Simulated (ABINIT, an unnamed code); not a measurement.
**GaCuSe2 (I-42d): changed settings of a GW run in ABINIT**

Aim: change inputs of a GW run on GaCuSe2 (I-42d) and see what moves.

Method: PBE and many-body steps on it, plane waves, in ABINIT 10.8.3.

In doubt: a PseudoDojo file used here is known to give poor structures and forces, which bears on pressures, cells, forces and phonons.

## 1. Set-up

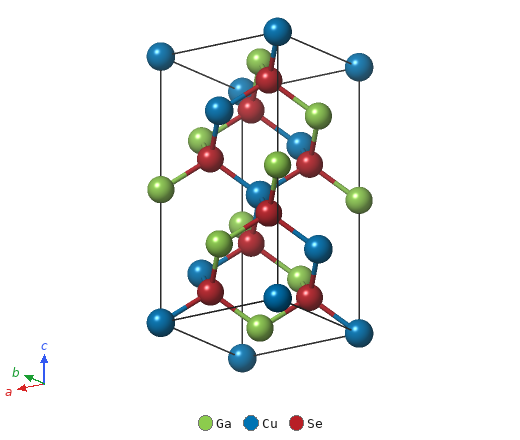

The cell as given, from a free direction (gallium green, copper blue, selenium red). This picture shows the conventional cell, with its axes. Bonds to atoms that aren't drawn are left out. Some periodic images of atoms are drawn too.

The cell and positions come from the Crystallography Open Database and are kept as given unless a step says otherwise.

## 2. Screening, 2×2×2 mesh, 203 bands, screening to 114.3 eV

This step: ABINIT 10.8.3; RPA screening on PBE, plane waves, norm-conserving pseudopotentials.

The RPA dielectric matrix is built and inverted for each q.

run.abi reads:

```
acell 3*1.0 Angstrom
rprim 
  -2.809550000000 2.809550000000 5.513000000000
  2.809550000000 -2.809550000000 5.513000000000
  2.809550000000 2.809550000000 -5.513000000000
ntypat 3
znucl 31 29 34
natom 8
typat 1 1 2 2 3 3 3 3
xred 
  0.500000000000 0.500000000000 0.000000000000
  0.250000000000 0.750000000000 0.500000000000
  0.000000000000 0.000000000000 0.000000000000
  0.750000000000 0.250000000000 0.500000000000
  0.375000000000 0.375620000000 0.500620000000
  0.624380000000 0.125000000000 0.999380000000
  0.875000000000 0.874380000000 0.499380000000
  0.125620000000 0.625000000000 0.000620000000
pp_dirpath "pseudos"
pseudos "Ga.upf, Cu.upf, Se.upf"
ecut 50
ngkpt 2 2 2
nshiftk 1
shiftk 0 0 0
kptopt 1
chksymbreak 0
istwfk *1
occopt 1
irdwfk 1
optdriver 3
nband 203
ecuteps 4.2
inclvkb 2
awtr 1
symchi 1
indata_prefix "in"
outdata_prefix "out"
tmpdata_prefix "tmp"
gwmem 10
```

Started as:

```
$ OMP_NUM_THREADS=1 mpirun -n 16 abinit run.abi > log
```

The program printed:

```text
.Version 10.8.3 of ABINIT. v10.8.2 released Aug 2026.

 Symmetries : space group I-4 2 d (#122); Bravais tI (body-center tetrag.)
[... echo of the input left out ...]
== DATASET  1 ==================================================================
-   mpi_nproc: 16, omp_nthreads: 1 (-1 if OMP is not activated)

--- !DatasetInfo
iteration_state: {dtset: 1, }
dimensions: {natom: 8, nkpt: 4, mband: 203, nsppol: 1, nspinor: 1, nspden: 1, mpw: 19844, }
cutoff_energies: {ecut:  50.0, pawecutdg:  -1.0, }
electrons: {nelect:   1.76000000E+02, charge:   0.00000000E+00, occopt:   1.00000000E+00, tsmear:   1.00000000E-02, }

 SCREENING: Calculation of the susceptibility and dielectric matrices

 Based on a program developped by R.W. Godby, V. Olevano, G. Onida, and L. Reining.
 Incorporated in ABINIT by V. Olevano, G.-M. Rignanese, and M. Torrent.
.Using double precision arithmetic ; gwpc =  8

[... cell and pseudopotentials left out ...]
--------------------------------------------------------------------------------

 ==== K-mesh for the wavefunctions ====
 Number of points in the irreducible wedge :     4
[... list of points left out ...]
 Together with  8 symmetry operations and time-reversal symmetry
 yields     8 points in the full Brillouin Zone.

 ==== Q-mesh for the screening function ====
 Number of points in the irreducible wedge :     4
[... list of points left out ...]
 Together with  8 symmetry operations and time-reversal symmetry
 yields     8 points in the full Brillouin Zone.

 setmesh: FFT mesh size selected  =   120x  120x  120
          total number of points  =      1728000

 vcoul_init : cutoff-mode = AUXILIARY_FUNCTION
 q-points for optical limit:   1
     1)      0.000010    0.000020    0.000030

- screening: taking advantage of time-reversal symmetry
- Maximum band index for partially occupied states nbvw = 88
- Remaining bands to be divided among processors   nbcw = 115
- Number of bands treated by each node ~7

 Number of electrons calculated from density =  176.0000; Expected =  176.0000
 average of density, n =  0.149829
 r_s =    1.1680
 omega_plasma =   37.3382 [eV]

 calculating chi0 at frequencies [eV] :
  1    0.000000E+00    0.000000E+00
  2    0.000000E+00    3.733816E+01

--------------------------------------------------------------------------------
  q-point number  1        q = ( 0.000000, 0.000000, 0.000000) [r.l.u.]
--------------------------------------------------------------------------------
[... chi0 elements left out ...]
 For q-point:  0.000010 0.000020 0.000030
  dielectric constant = 338.8199
  dielectric constant without local fields = 373.7697

  Average fulfillment of the sum rule on Im[epsilon] for q-point    1 :     21.60  [%]
[... wings left out ...]
  q-point number  2        q = ( 0.500000, 0.000000, 0.000000) [r.l.u.]
--------------------------------------------------------------------------------
[... chi0 elements left out ...]
  Average fulfillment of the sum rule on Im[epsilon] for q-point    2 :     23.30  [%]

 [... 2 further q-points ...]
```

Wall time 25 min (16 MPI ranks of Arm Neoverse V1, shared host); peak memory 10 GiB; 6.6 h of CPU time.

Numbers from this step:

| Item | Value |
| --- | --- |
| ε∞ with local fields, on this mesh, along the program's q direction | 338.8 |
| the same without local fields | 373.8 |
| plasma frequency | 37.34 eV |
| plane waves in the screening matrix | 461 |

Local fields lower ε∞ by 9 %. The value itself is an artefact of the mesh, where one narrow direct gap carries too much weight.

## 3. Base

The self-energy is evaluated for the states that the input lists, and the levels follow from it, in one-shot runs by the linearised quasiparticle equation.

This step: G0W0 on PBE, plane waves, norm-conserving pseudopotentials.

run.abi: that of step 2 with these lines changed.

```diff
@@ -29,8 +29,15 @@
 irdwfk 1
-optdriver 3
+optdriver 4
 nband 203
+gwcalctyp 0
+ecutsigx 50
+symsigma 1
+nkptgw 1
+kptgw 
+  0.0000000000 0.0000000000 0.0000000000
+bdgw 
+  86 90
 ecuteps 4.2
-inclvkb 2
-awtr 1
-symchi 1
+irdscr 1
+ppmodel 1
 indata_prefix "in"
@@ -38,2 +45,2 @@
 tmpdata_prefix "tmp"
-gwmem 10
+gwmem 00
```

The program printed:

```text
.Version 10.8.3 of ABINIT. v10.8.2 released Aug 2026.

 Symmetries : space group I-4 2 d (#122); Bravais tI (body-center tetrag.)
[... echo of the input left out ...]
== DATASET  1 ==================================================================
-   mpi_nproc: 16, omp_nthreads: 1 (-1 if OMP is not activated)

--- !DatasetInfo
iteration_state: {dtset: 1, }
dimensions: {natom: 8, nkpt: 4, mband: 203, nsppol: 1, nspinor: 1, nspden: 1, mpw: 19844, }
cutoff_energies: {ecut:  50.0, pawecutdg:  -1.0, }
electrons: {nelect:   1.76000000E+02, charge:   0.00000000E+00, occopt:   1.00000000E+00, tsmear:   1.00000000E-02, }

 SIGMA: Calculation of the GW corrections

 Based on a program developped by R.W. Godby, V. Olevano, G. Onida, and L. Reining.
 Incorporated in ABINIT by V. Olevano, G.-M. Rignanese, and M. Torrent.
.Using double precision arithmetic ; gwpc =  8

[... cell and pseudopotentials left out ...]
--------------------------------------------------------------------------------

 ==== K-mesh for the wavefunctions ====
 Number of points in the irreducible wedge :     4
[... list of points left out ...]
 Together with  8 symmetry operations and time-reversal symmetry
 yields     8 points in the full Brillouin Zone.

 ==== Q-mesh for screening function ====
 Number of points in the irreducible wedge :     4
[... list of points left out ...]
 Together with  8 symmetry operations and time-reversal symmetry
 yields     8 points in the full Brillouin Zone.

 vcoul_init : cutoff-mode = AUXILIARY_FUNCTION
 q-points for optical limit:   1
     1)      0.000010    0.000020    0.000030
 setmesh: FFT mesh size selected  =   180x  180x  180
          total number of points  =      5832000

 Number of electrons calculated from density =  176.0000; Expected =  176.0000
 average of density, n =  0.149829
 r_s =    1.1680
 omega_plasma =   37.3382 [eV]

 === KS Band Gaps ===
  >>>> For spin  1
   Minimum direct gap =   0.2244 [eV], located at k-point      :   0.0000  0.0000  0.0000
   Fundamental gap    =   0.2244 [eV], Top of valence bands at :   0.0000  0.0000  0.0000
                                       Bottom of conduction at :   0.0000  0.0000  0.0000
 SIGMA fundamental parameters:
 PLASMON POLE MODEL  1
 number of plane-waves for SigmaX                19805
 number of plane-waves for SigmaC and W            461
 number of plane-waves for wavefunctions         19805
 number of bands                                   203
 number of independent spin polarizations            1
 number of spinorial components                      1
 number of k-points in IBZ                           4
 number of q-points in IBZ                           4
 number of symmetry operations                       8
 number of k-points in BZ                            8
 number of q-points in BZ                            8
 number of frequencies for dSigma/dE                 9
 frequency step for dSigma/dE [eV]                0.25
 number of omega for Sigma on real axis              0
 max omega for Sigma on real axis  [eV]           0.00
 zcut for avoiding poles [eV]                     0.10

 EPSILON^-1 parameters (SCR file):
 dimension of the eps^-1 matrix on file            461
 dimension of the eps^-1 matrix used               461
 number of plane-waves for wavefunctions         19805
 number of bands                                   203
 number of q-points in IBZ                           4
 number of frequencies                               2
 number of real frequencies                          1
 number of imag frequencies                          1

 matrix elements of self-energy operator (all in [eV])

 Perturbative Calculation

--- !SelfEnergy_ee
iteration_state: {dtset: 1, }
kpoint     : [   0.000,    0.000,    0.000, ]
spin       : 1
KS_gap     :    0.224
QP_gap     :    0.597
Delta_QP_KS:    0.373
data: !SigmaeeData |
     Band     E0 <VxcDFT>   SigX SigC(E0)      Z dSigC/dE  Sig(E)    E-E0       E
       86   5.675 -23.582 -27.497   4.501   0.758  -0.319 -23.137   0.445   6.120
       87   5.675 -23.582 -27.497   4.501   0.758  -0.319 -23.137   0.445   6.120
       88   5.803 -23.857 -27.887   4.621   0.757  -0.321 -23.409   0.447   6.250
       89   6.027 -13.773  -9.748  -3.016   0.813  -0.230 -12.953   0.820   6.848
       90   7.704 -11.977  -8.460  -2.944   0.815  -0.227 -11.511   0.466   8.171

== END DATASET(S) ==============================================================
================================================================================

 -outvars: echo values of variables after computation  --------
           etotal      0.0000000000E+00
            nband         203
             nkpt           4
          spgroup         122
 [... the other variables as echoed above ...]

 Calculation completed.
```

It took 61 s on 16 MPI ranks; peak memory 20 GiB.

This step gave:

```yaml
g0w0_gap_on_the_points_computed: 0.5980 eV
starting_gap_on_the_mesh: 0.2242 eV
k_of_the_valence_top: 0, 0, 0
k_of_the_conduction_bottom: 0, 0, 0
z_at_the_valence_top: 0.757
z_at_the_conduction_bottom: 0.813
least_direct_g0w0_gap_on_the_computed_points: 0.5980 eV
```

The gap on the mesh goes from 0.22 eV to 0.60 eV, a correction of +0.37 eV.

## 4. Broadening of the poles

run.abi: that of step 3 with these lines changed.

```diff
@@ -42,2 +42,3 @@
 ppmodel 1
+zcut 1.0 eV
 indata_prefix "in"
```

The program printed:

```text
.Version 10.8.3 of ABINIT. v10.8.2 released Aug 2026.

 Symmetries : space group I-4 2 d (#122); Bravais tI (body-center tetrag.)
[... echo of the input left out ...]
== DATASET  1 ==================================================================
-   mpi_nproc: 16, omp_nthreads: 1 (-1 if OMP is not activated)

--- !DatasetInfo
iteration_state: {dtset: 1, }
dimensions: {natom: 8, nkpt: 4, mband: 203, nsppol: 1, nspinor: 1, nspden: 1, mpw: 19844, }
cutoff_energies: {ecut:  50.0, pawecutdg:  -1.0, }
electrons: {nelect:   1.76000000E+02, charge:   0.00000000E+00, occopt:   1.00000000E+00, tsmear:   1.00000000E-02, }

 SIGMA: Calculation of the GW corrections

 Based on a program developped by R.W. Godby, V. Olevano, G. Onida, and L. Reining.
 Incorporated in ABINIT by V. Olevano, G.-M. Rignanese, and M. Torrent.
.Using double precision arithmetic ; gwpc =  8

[... cell and pseudopotentials left out ...]
--------------------------------------------------------------------------------

 ==== K-mesh for the wavefunctions ====
 Number of points in the irreducible wedge :     4
[... list of points left out ...]
 Together with  8 symmetry operations and time-reversal symmetry
 yields     8 points in the full Brillouin Zone.

 ==== Q-mesh for screening function ====
 Number of points in the irreducible wedge :     4
[... list of points left out ...]
 Together with  8 symmetry operations and time-reversal symmetry
 yields     8 points in the full Brillouin Zone.

 vcoul_init : cutoff-mode = AUXILIARY_FUNCTION
 q-points for optical limit:   1
     1)      0.000010    0.000020    0.000030
 setmesh: FFT mesh size selected  =   180x  180x  180
          total number of points  =      5832000

 Number of electrons calculated from density =  176.0000; Expected =  176.0000
[...]
number of q-points in IBZ                           4
 number of symmetry operations                       8
 number of k-points in BZ                            8
 number of q-points in BZ                            8
 number of frequencies for dSigma/dE                 9
 frequency step for dSigma/dE [eV]                0.25
 number of omega for Sigma on real axis              0
 max omega for Sigma on real axis  [eV]           0.00
 zcut for avoiding poles [eV]                     1.00

 EPSILON^-1 parameters (SCR file):
 dimension of the eps^-1 matrix on file            461
 dimension of the eps^-1 matrix used               461
 number of plane-waves for wavefunctions         19805
 number of bands                                   203
 number of q-points in IBZ                           4
 number of frequencies                               2
 number of real frequencies                          1
 number of imag frequencies                          1

 matrix elements of self-energy operator (all in [eV])

 Perturbative Calculation

--- !SelfEnergy_ee
iteration_state: {dtset: 1, }
kpoint     : [   0.000,    0.000,    0.000, ]
spin       : 1
KS_gap     :    0.224
QP_gap     :    0.597
Delta_QP_KS:    0.373
data: !SigmaeeData |
     Band     E0 <VxcDFT>   SigX SigC(E0)      Z dSigC/dE  Sig(E)    E-E0       E
       86   5.675 -23.582 -27.497   4.501   0.758  -0.319 -23.137   0.445   6.120
       87   5.675 -23.582 -27.497   4.501   0.758  -0.319 -23.137   0.445   6.120
       88   5.803 -23.857 -27.887   4.621   0.757  -0.321 -23.409   0.447   6.250
       89   6.027 -13.773  -9.748  -3.016   0.813  -0.230 -12.953   0.820   6.848
       90   7.704 -11.977  -8.460  -2.944   0.815  -0.227 -11.511   0.466   8.171

== END DATASET(S) ==============================================================
================================================================================

 -outvars: echo values of variables after computation  --------
           etotal      0.0000000000E+00
            nband         203
             nkpt           4
          spgroup         122
 [... the other variables as echoed above ...]

 Calculation completed.
```

Elapsed: 62 s, on 16 MPI ranks; peak memory 19 GiB; 16 min of CPU time.

Numbers from this step:

| Item | Value |
| --- | --- |
| G0W0 gap on the points computed | 0.5980 eV |
| starting gap on the mesh | 0.2242 eV |
| k of the valence top | 0, 0, 0 |
| k of the conduction bottom | 0, 0, 0 |
| Z at the valence top | 0.757 |
| Z at the conduction bottom | 0.813 |
| least direct G0W0 gap on the computed points | 0.5980 eV |

Against G0W0 in ABINIT (2×2×2 mesh, 203 bands, screening to 114.3 eV, Godby-Needs plasmon pole), the gap moves by +0.000 eV.

(Part 1 of 2 ends here.)

[Paths, hosts, dates, memory and timing lines, banners, echoed tables and standing remarks are left out of the program output.]

[Logs are printed without paths, hosts, clocks, repeated set-up lines and the standing remarks that a program may print on its own settings, such as how far it seeks lower states.]

[Runs of the session that timed out or met a known fault of the program may be left out.]

[Hosts, paths, dates, database ids (printed as entryN), source tags and the programs' standing remarks are cut or masked in the printed files.]

[G0W0 gaps are taken among the corrected bands and points alone; a level outside them can change the order at an edge.]

[Where the unnamed code stands beside ABINIT at settings called matched, ABINIT's density can come from a denser mesh and the files from another edition; pairs whose starting gaps differed by over 0.03 eV were left out, so agreement reads better than it is.]
